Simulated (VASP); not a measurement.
# Lattice of GeRh across functionals and dispersion corrections, part 2 of 4

How close do the usual functionals, with and without dispersion, come to the cell of GeRh? The start is a cell from a database of measured crystal structures.

VASP 6.6.1, plane waves and PAW; the level of theory is named at each step.

Still holding for the runs below: The k-mesh is coarse for a metal.

So far. Step 2 (Relaxation with LDA): It ends with a largest force of 0.006 eV/Å and a pressure of 0.07 GPa. The volume lies -2.2 % from that of the database's start, which holds the thermal and zero-point expansion of its experiment. The conventional cell has a = 5.562, b = 3.370 and c = 6.262 Å.

## Step 3: Relaxation with PBEsol

This step: PBEsol; plane waves and PAW (Ge_d, Rh_pv) (VASP 6.6.1).

PBEsol restores the gradient expansion of exchange and is tuned for the cells of solids.

Input file INCAR:

```
SYSTEM = GeRh
PREC = Accurate
ENCUT = 520
EDIFF = 1E-06
NELM = 100
ISMEAR = -1
SIGMA = 0.05
LREAL = .FALSE.
ALGO = Normal
GGA = PS
NBANDS = 71
LASPH = .TRUE.
LORBIT = 11
LWAVE = .FALSE.
LCHARG = .FALSE.
KPAR = 8
IBRION = 2
NSW = 60
ISIF = 3
EDIFFG = -0.01
```

Input file POSCAR:

```
GeRh
1.0
    5.7000000000      0.0000000000      0.0000000000
    0.0000000000      3.2500000000      0.0000000000
    0.0000000000      0.0000000000      6.4800000000
Ge Rh
4 4
Direct
    0.8090000000      0.7500000000      0.5640000000
    0.1910000000      0.2500000000      0.4360000000
    0.6910000000      0.2500000000      0.0640000000
    0.3090000000      0.7500000000      0.9360000000
    0.9930000000      0.7500000000      0.2020000000
    0.0070000000      0.2500000000      0.7980000000
    0.5070000000      0.2500000000      0.7020000000
    0.4930000000      0.7500000000      0.2980000000
```

Input file KPOINTS:

```
Automatic mesh
0
Gamma
4 6 3
0 0 0
```

PAW data sets: Ge_d and Rh_pv (PBE family, release 64).

The run is started by

```
$ mpirun -np 8 vasp_std
```

Output:

```text
[banner, memory and clock lines left out]
running    8 mpi-ranks, on    1 nodes
 distrk:  each k-point on    1 cores,    8 groups
 distr:  one band on    1 cores,    1 groups

 POSCAR found type information on POSCAR GeRh
 POSCAR found :  2 types and       8 ions
 [... a notice as in an earlier step ...]

 [... a notice as in an earlier step ...]

 LDA part: xc-table for (Slater+PW92), standard interpolation
 POSCAR, INCAR and KPOINTS ok, starting setup
 FFT: planning ... GRIDC
 FFT: planning ... GRID_SOFT
 FFT: planning ... GRID
 WAVECAR not read
 entering main loop
       N       E                     dE             d eps       ncg     rms          rms(c)
DAV:   1     0.177643116618E+04    0.17764E+04   -0.55456E+04  4769   0.428E+03
DAV:   2     0.243838372013E+03   -0.15326E+04   -0.14740E+04  3408   0.118E+03
DAV:   3    -0.372402213271E+02   -0.28108E+03   -0.26930E+03  3506   0.285E+02
DAV:   4    -0.583286253691E+02   -0.21088E+02   -0.20594E+02  3961   0.831E+01
DAV:   5    -0.589512771781E+02   -0.62265E+00   -0.62184E+00  3754   0.162E+01    0.209E+01
DAV:   6    -0.575279456128E+02    0.14233E+01   -0.10059E+01  3920   0.167E+01    0.671E+00
DAV:   7    -0.570547584399E+02    0.47319E+00   -0.21681E+00  3924   0.107E+01    0.560E+00
DAV:   8    -0.569294582284E+02    0.12530E+00   -0.39162E-01  3859   0.329E+00    0.773E-01
DAV:   9    -0.569274256341E+02    0.20326E-02   -0.24452E-02  4433   0.124E+00    0.360E-01
DAV:  10    -0.569268932352E+02    0.53240E-03   -0.38682E-03  4402   0.504E-01    0.108E-01
DAV:  11    -0.569268243798E+02    0.68855E-04   -0.45937E-04  3873   0.140E-01    0.288E-02
DAV:  12    -0.569268281887E+02   -0.38090E-05   -0.46123E-05  4153   0.572E-02    0.789E-03
DAV:  13    -0.569268266477E+02    0.15410E-05   -0.50542E-06  3061   0.136E-02    0.402E-03
DAV:  14    -0.569268263908E+02    0.25699E-06   -0.53022E-07  2124   0.545E-03
   1 F= -.56926826E+02 E0= -.56900340E+02  d E =-.569268E+02
 curvature:   0.00 expect dE= 0.000E+00 dE for cont linesearch  0.000E+00
 trial: gam= 0.00000 g(F)=  0.698E-02 g(S)=  0.652E-01 ort = 0.000E+00 (trialstep = 0.100E+01)
 search vector abs. value=  0.722E-01
 bond charge predicted
       N       E                     dE             d eps       ncg     rms          rms(c)
DAV:   1    -0.591176056028E+02   -0.21908E+01   -0.33937E+01  4253   0.461E+01    0.120E+01
DAV:   2    -0.574241649653E+02    0.16934E+01   -0.92533E+00  3534   0.192E+01    0.451E+00
DAV:   3    -0.570085040328E+02    0.41566E+00   -0.10214E+00  4050   0.816E+00    0.195E+00
DAV:   4    -0.569203265218E+02    0.88178E-01   -0.22843E-01  4257   0.319E+00    0.751E-01
DAV:   5    -0.569153850709E+02    0.49415E-02   -0.23207E-02  3926   0.127E+00    0.387E-01
DAV:   6    -0.569145496576E+02    0.83541E-03   -0.31168E-03  3710   0.358E-01    0.101E-01
DAV:   7    -0.569145141023E+02    0.35555E-04   -0.38601E-04  4077   0.163E-01    0.238E-02
DAV:   8    -0.569145073784E+02    0.67239E-05   -0.31232E-05  4415   0.490E-02    0.706E-03
DAV:   9    -0.569145055498E+02    0.18286E-05   -0.47428E-06  2985   0.165E-02    0.292E-03
DAV:  10    -0.569145057215E+02   -0.17168E-06   -0.64584E-07  2040   0.755E-03
   2 F= -.56914506E+02 E0= -.56888923E+02  d E =0.123207E-01
[... from here on, the cycles between the ionic steps are left out ...]
   3 F= -.56942396E+02 E0= -.56916192E+02  d E =-.155696E-01
   4 F= -.56947567E+02 E0= -.56921690E+02  d E =-.517074E-02
   5 F= -.56948018E+02 E0= -.56922299E+02  d E =-.562148E-02
   6 F= -.56949390E+02 E0= -.56923857E+02  d E =-.137253E-02
   7 F= -.56951005E+02 E0= -.56926299E+02  d E =-.298768E-02
   8 F= -.56951485E+02 E0= -.56926959E+02  d E =-.479602E-03
   9 F= -.56952754E+02 E0= -.56928831E+02  d E =-.174887E-02
  10 F= -.56954451E+02 E0= -.56931947E+02  d E =-.344563E-02
  11 F= -.56953104E+02 E0= -.56933398E+02  d E =-.209907E-02
  12 F= -.56954782E+02 E0= -.56933095E+02  d E =-.377639E-02
  13 F= -.56956712E+02 E0= -.56935845E+02  d E =-.193014E-02
  14 F= -.56960727E+02 E0= -.56941751E+02  d E =-.594507E-02
  15 F= -.56959153E+02 E0= -.56941414E+02  d E =-.437104E-02
  16 F= -.56961677E+02 E0= -.56943411E+02  d E =-.689528E-02
  17 F= -.56963843E+02 E0= -.56945623E+02  d E =-.216615E-02
  18 F= -.56964854E+02 E0= -.56946709E+02  d E =-.317719E-02
  19 F= -.56966013E+02 E0= -.56947940E+02  d E =-.115887E-02
  20 F= -.56967535E+02 E0= -.56949677E+02  d E =-.268100E-02
  21 F= -.56967889E+02 E0= -.56950035E+02  d E =-.354418E-03
  22 F= -.56968044E+02 E0= -.56950195E+02  d E =-.509162E-03
  23 F= -.56968159E+02 E0= -.56950302E+02  d E =-.114732E-03
  24 F= -.56968266E+02 E0= -.56950386E+02  d E =-.221346E-03
  25 F= -.56968268E+02 E0= -.56950390E+02  d E =-.223371E-03
  26 F= -.56968304E+02 E0= -.56950433E+02  d E =-.365661E-04
  27 F= -.56968313E+02 E0= -.56950445E+02  d E =-.457015E-04
  28 F= -.56968324E+02 E0= -.56950462E+02  d E =-.564696E-04
  29 F= -.56968336E+02 E0= -.56950477E+02  d E =-.115526E-04
 ZBRENT: can't locate minimum, use default step
 trial-energy change:   -0.000012  1 .order   -0.000014   -0.000014   -0.000013
 step:   0.1629(harm=  0.5337)  dis= 0.00064  next Energy=   -56.968416 (dE=-0.924E-04)
 bond charge predicted
       N       E                     dE             d eps       ncg     rms          rms(c)
DAV:   1    -0.569683339784E+02    0.24513E-05   -0.78007E-03  4048   0.776E-01    0.523E-02
DAV:   2    -0.569683762601E+02   -0.42282E-04   -0.96393E-04  3615   0.196E-01    0.241E-02
DAV:   3    -0.569683677415E+02    0.85187E-05   -0.26926E-05  4226   0.409E-02    0.137E-02
DAV:   4    -0.569683640214E+02    0.37200E-05   -0.91635E-06  3637   0.210E-02    0.361E-03
DAV:   5    -0.569683643312E+02   -0.30976E-06   -0.18409E-06  2233   0.106E-02
  30 F= -.56968364E+02 E0= -.56950521E+02  d E =-.402662E-04
 curvature:  -0.55 expect dE=-0.244E-04 dE for cont linesearch -0.865E-05
 trial: gam=-0.17994 g(F)=  0.151E-04 g(S)=  0.292E-04 ort = 0.161E-03 (trialstep = 0.651E-01)
 search vector abs. value=  0.397E-04
 reached required accuracy - stopping structural energy minimisation
```

Elapsed: 5.3 min, on 8 MPI ranks of AMD EPYC 9R45, shared host; peak memory 2.7 GiB.

Parts of OUTCAR (step 3):

```text
 Found     24 irreducible k-points:

   NELECT =     116.0000    total number of electrons

 E-fermi :   9.3024

 k-point     1 :       0.0000    0.0000    0.0000
  band No.  band energies     occupation
    ...
     54       7.9308      2.00000
     55       8.1391      2.00000
     56       8.2962      2.00000
     57       8.4178      2.00000
     58       9.1732      1.85959
     59       9.9850      0.00000
     60      10.2984      0.00000
     61      11.8249      0.00000
     62      12.0523      0.00000
     63      14.2542      0.00000
    ...

 k-point     2 :       0.2500    0.0000    0.0000
  band No.  band energies     occupation
    ...
     54       7.9992      2.00000
     55       8.0779      2.00000
     56       8.1909      2.00000
     57       8.4185      2.00000
     58       8.8334      1.99983
     59      10.2407      0.00000
     60      11.2092      0.00000
     61      12.3317      0.00000
     62      13.0428      0.00000
     63      13.0817      0.00000
    ...

  Total       -0.0565408     -0.0063686     -0.0400979     -0.0000000      0.0000000      0.0000000
  in kB       -0.7576864     -0.0853440     -0.5373405     -0.0000000      0.0000000      0.0000000
  external PRESSURE =      -0.4601236 kB  Pullay stress =       0.0000000 kB

  energy-cutoff  :      520.00
  volume of cell :      119.56
      direct lattice vectors                 reciprocal lattice vectors
     5.607924376  0.000000000  0.000000000     0.178319095 -0.000000000  0.000000000
     0.000000000  3.371230973  0.000000000    -0.000000000  0.296627555  0.000000000
     0.000000000  0.000000000  6.324006077     0.000000000  0.000000000  0.158127615

 POSITION                                       TOTAL-FORCE (eV/Angst)
 -----------------------------------------------------------------------------------
      4.54142      2.52842      3.60571         0.001431      0.000000     -0.000058
      1.06650      0.84281      2.71829        -0.001431     -0.000000      0.000058
      3.87046      0.84281      0.44371        -0.001431     -0.000000     -0.000058
      1.73746      2.52842      5.88030         0.001431      0.000000      0.000058
      5.57406      2.52842      1.27301        -0.008651     -0.000000     -0.001157
      0.03386      0.84281      5.05099         0.008651      0.000000      0.001157
      2.83783      0.84281      4.43502         0.008651      0.000000     -0.001157
      2.77010      2.52842      1.88899        -0.008651     -0.000000      0.001157
 -----------------------------------------------------------------------------------
    total drift:                                0.000000     -0.000000      0.000000

  FREE ENERGIE OF THE ION-ELECTRON SYSTEM (eV)
  ---------------------------------------------------
  free  energy   TOTEN  =       -56.9683643312 eV

  energy  without entropy=      -56.9326775153  energy(sigma->0) =      -56.95052092

 total charge
# of ion       s       p       d       tot
------------------------------------------
    1        1.119   1.202  10.114  12.435
    2        1.119   1.202  10.114  12.435
    3        1.119   1.202  10.114  12.435
    4        1.119   1.202  10.114  12.435
    5        0.355   6.288   7.306  13.949
    6        0.355   6.288   7.306  13.949
    7        0.355   6.288   7.306  13.949
    8        0.355   6.288   7.306  13.949
--------------------------------------------------
tot          5.896  29.960  69.681 105.537

[... 9 parts as in an earlier step ...]

[... 5 further parts left out ...]
```

The PAW data sets were made with PBE, which is usual practice but a small mismatch for other functionals.

Step by step (22 of 30):

```
step  energy less that of the first step (eV)  largest force (eV/Å)  pressure (GPa)  volume (Å³)
   1                                   0.0000                0.1364           -2.30       120.04
   2                                   0.0123                0.0885            4.35       116.33
   4                                  -0.0207                0.0444            0.11       118.69
   5                                  -0.0212                0.0763            0.07       118.78
   7                                  -0.0242                0.0838           -0.57       119.31
   8                                  -0.0247                0.0861           -0.50       119.29
   9                                  -0.0259                0.0931           -0.30       119.21
  11                                  -0.0263                0.1948            1.06       118.76
  12                                  -0.0280                0.1388            0.36       118.98
  13                                  -0.0299                0.1325            0.35       119.04
  15                                  -0.0323                0.1470            0.23       119.53
  16                                  -0.0349                0.1280            0.33       119.33
  18                                  -0.0380                0.0699           -0.86       120.04
  19                                  -0.0392                0.0578           -0.73       119.94
  20                                  -0.0407                0.0377           -0.28       119.67
  22                                  -0.0412                0.0241            0.16       119.40
  23                                  -0.0413                0.0218            0.12       119.44
  24                                  -0.0414                0.0196            0.01       119.53
  26                                  -0.0415                0.0164           -0.14       119.55
  27                                  -0.0415                0.0150           -0.11       119.56
  29                                  -0.0415                0.0106           -0.13       119.57
  30                                  -0.0415                0.0087           -0.05       119.56
```

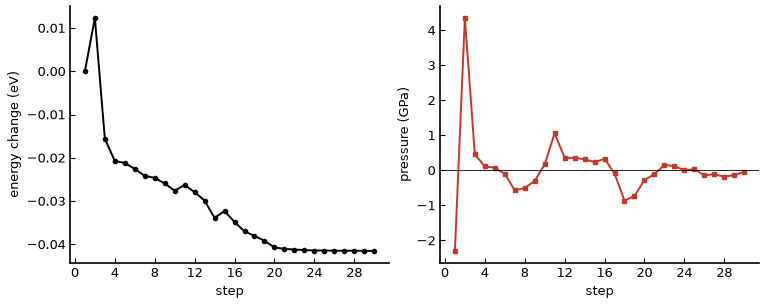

Energy and pressure along the relaxation.

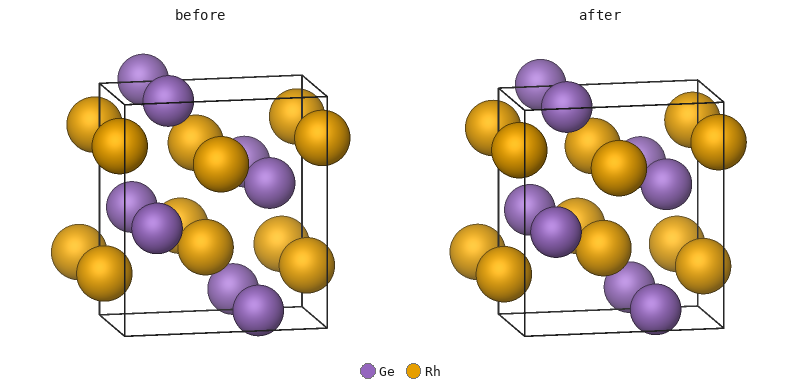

The structure before and after the relaxation, drawn at the same scale.

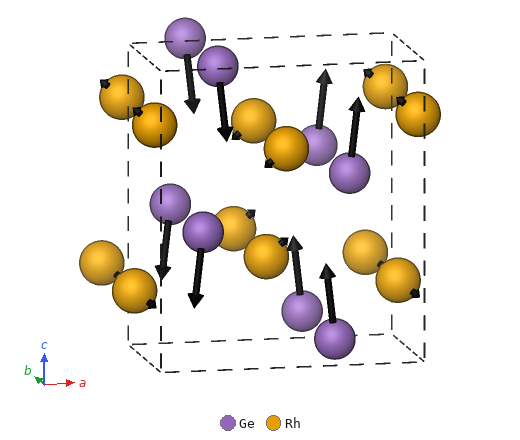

Displacements in the relaxation, exaggerated, measured against the changing cell; the longest in the cell stands for 0.04 Å. 1×2×1 cells are drawn. Some periodic images of atoms are drawn too.

```
conventional cell, symmetrised  before  after  change
                         a (Å)   5.700  5.608  -1.6 %
                         b (Å)   3.250  3.371  +3.7 %
                         c (Å)   6.480  6.324  -2.4 %
              volume (Å³/atom)   15.01  14.94  -0.4 %
```

The atoms that moved most (Å, as changes of fractional coordinates times the final cell):

```
atom      dx     dy      dz  length
 Ge2  -0.005  0.000  -0.039   0.039
 Ge1   0.005  0.000   0.039   0.039
 Ge4   0.005  0.000  -0.039   0.039
 Ge3  -0.005  0.000   0.039   0.039
 Rh8   0.005  0.000   0.004   0.007
 Rh5   0.005  0.000  -0.004   0.007
 Rh6  -0.005  0.000   0.004   0.007
 Rh7  -0.005  0.000  -0.004   0.007
```

Final coordinates:

```xyz
8
Lattice="5.6079 0.0000 0.0000 0.0000 3.3712 0.0000 0.0000 0.0000 6.3240" Properties=species:S:1:pos:R:3 pbc="T T T"
Ge    4.5414    2.5284    3.6057
Ge    1.0665    0.8428    2.7183
Ge    3.8705    0.8428    0.4437
Ge    1.7375    2.5284    5.8803
Rh    5.5741    2.5284    1.2730
Rh    0.0339    0.8428    5.0510
Rh    2.8378    0.8428    4.4350
Rh    2.7701    2.5284    1.8890
```

This step gave:

```yaml
free_energy_toten: -56.9684 eV
energy_at_zero_smearing: -56.9505 eV
fermi_energy: 9.302 eV
pressure: -0.04601 GPa
scf_cycles_over_all_ionic_steps: 212
```

It ends at 14.94 Å³/atom, -0.4 % from the start, with -0.05 GPa left. The conventional cell has a = 5.608, b = 3.371 and c = 6.324 Å.

(Continued in part 3 of 4.)

[Lines on the potential files, build, host, timing and source positions are cut from VASP's logs without a mark.]

[Logs are printed without paths, hosts, clocks, repeated set-up lines and the standing remarks that a program may print on its own settings, such as how far it seeks lower states.]

[Hosts, paths, dates, database ids (printed as entryN), source tags and the programs' standing remarks are cut or masked in the printed files.]

[A measured line is paired with the nearest computed mode of its activity, which favours agreement.]

[In band tables of VASP the shares of atoms and orbitals are scaled to a sum of 1 inside the atoms' spheres.]
